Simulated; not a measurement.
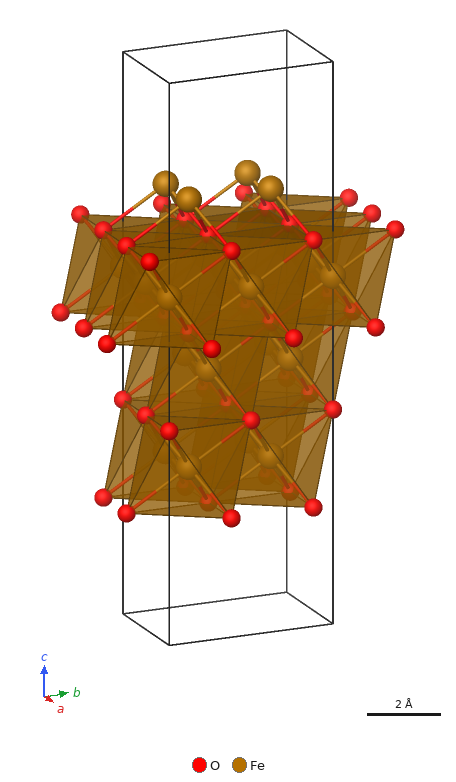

**Figure 1.** The input geometry (polyhedral view of the 2 × 2 repeat of the cell, with the vacuum cut short, seen slightly off an axis; polyhedra are completed across the faces of the cell). An atom can appear more than once, as a periodic image.

**Geometry relaxation of FeO (part 1 of 7)**

The run: geometry relaxation of FeO (slab, 8 atoms in the cell). Method and program: DFT PBE+U+D3(BJ), scalar-relativistic, plane waves, PAW, Ueff = 5.3 eV on Fe d, spin-polarised.

The structure derives from an entry of the Crystallography Open Database. The input holds or restrains some coordinates. Forces given for the steps count only the free coordinates. Figures and captions count atoms from 1; the log counts them from 0 in places.

## Output
```
O: projections on atomic orbitals take those of the free atom [He] 2s2 2p4, of charge +0.00 (hamiltonian.pseudopotentials.projection_atoms); the dataset's partial waves leave at most 1.9e-8 of an orbital's norm unspanned inside its sphere
Fe: projections on atomic orbitals take those of the free atom [Ne] 3s2 3p6 3d6 4s2, of charge +0.00 (hamiltonian.pseudopotentials.projection_atoms); the dataset's partial waves leave at most 1.1e-6 of an orbital's norm unspanned inside its sphere
Engine: dft, x86_64-unknown-linux-gnu
Pseudopotentials: kind: paw
Pseudopotential: O, paw, valence charge 6, recommended cutoff 420 eV (normal), O.paw
Pseudopotential: Fe, paw, valence charge 16, recommended cutoff 420 eV (normal), Fe.paw
Functional definition: PBE
  parameter kappa = 0.804
  parameter beta = 0.06672455060314922
  exchange = pbe_x(kappa = kappa, mu = beta*pi^2/3)
  correlation = pbe_c(beta = beta)
Crystal: 8 atoms, lattice volume = 207.572 Å³
Basis set: ecut = 420 eV, 4009 PW (Γ), exchange–correlation on 48×48×360 points (8 copies of the dense FFT grid, shifted against one another)
Bands: 63, of which v1, the nominal top of the filled ones, is band 44 counted from 1 (43 counted from 0)
Symmetry: 6 space group operations
k-points: 19 of 144 (time reversal used)
Non-local potential: O, projectors of the file, l = 0: 2, l = 1: 2, l = 2: 1
Non-local potential: Fe, projectors of the file, l = 0: 3, l = 1: 2, l = 2: 3, l = 3: 1
PAW form: soft (Blöchl's): semilocal exchange-correlation on the pseudo side does not see the compensation charge
PAW one-centre angular grid: O, 110 points (default); XC on 64 Gauss nodes
PAW one-centre angular grid: Fe, 590 points (default); XC on 64 Gauss nodes
Initial density: superposition of atomic densities (neutral atoms: chi_scale 0, normalization atom)
Starting moments: Σ|m| = 16.6 μB on 8 of 8 sites
Initial wavefunctions: pseudopotential atomic-orbital guess
Functional: x = pbe(κ = 0.804, μ = 0.2195149727645171), c = pbe(β = 0.06672455060314922)
```

Time and hardware: a run of the PBE+U+D3(BJ) relaxation behind this (8 atoms in its input) took 8.2 min of wall time on 2 threads of Intel Xeon Platinum 8488C (Sapphire Rapids), with a peak memory of 1 GiB. Launch command: `dft run input.yaml --threads 2 --pin off --max-ram 5120MiB --backend cpu --events-out ev --progress --plain --runs-dir out`. The host was shared, so the time is rough. The program was a development build.
